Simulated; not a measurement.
# Electronic density of states of CH₉ClN₆

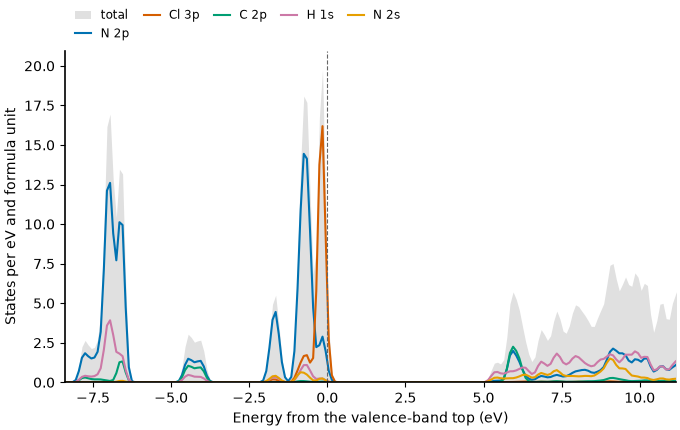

CH₉ClN₆ in the hexagonal space group P6₃/m, a = 7.775 Å and c = 6.858 Å. An r²SCAN calculation by the program (a plane-wave cutoff of 500 eV and 3 × 3 × 4 k-points); the density of states was taken on 6 × 6 × 6 k-points. The curves are smoothed (Gaussian, σ = 0.1 eV). Zero is the top of the valence band.

The uppermost 1 eV of the filled states is a mix of N 2p (52 %) and Cl 3p (40 %). The gap is 5.2 eV wide. The filled states in the plot form four groups, at least 0.5 eV from each other: 14 electrons per formula unit between −1.0 and 0.0 eV (N 2p and Cl 3p lead), 2 electrons per formula unit between −1.9 and −1.5 eV (N 2p leads), 2 electrons per formula unit between −4.6 and −4.0 eV (N 2p leads) and 12 electrons per formula unit between −7.9 and −6.6 eV (N 2p leads). The highest peak of filled states in the plot, at about −0.2 eV, is mainly Cl 3p (82 %) with N 2p (15 %).

r²SCAN as a rule gives too small a gap. Whether CH₉ClN₆ takes this structure at room conditions isn't tested here.

Cost of the run (SCF, bands and DOS, r2SCAN, H9CN6Cl, 34 atoms, k-mesh 3×3×4, cutoff 500 eV, dense mesh 6×6×6): 67 s of wall time on 4 threads of AMD EPYC 7B13 (Zen 3), shared host.
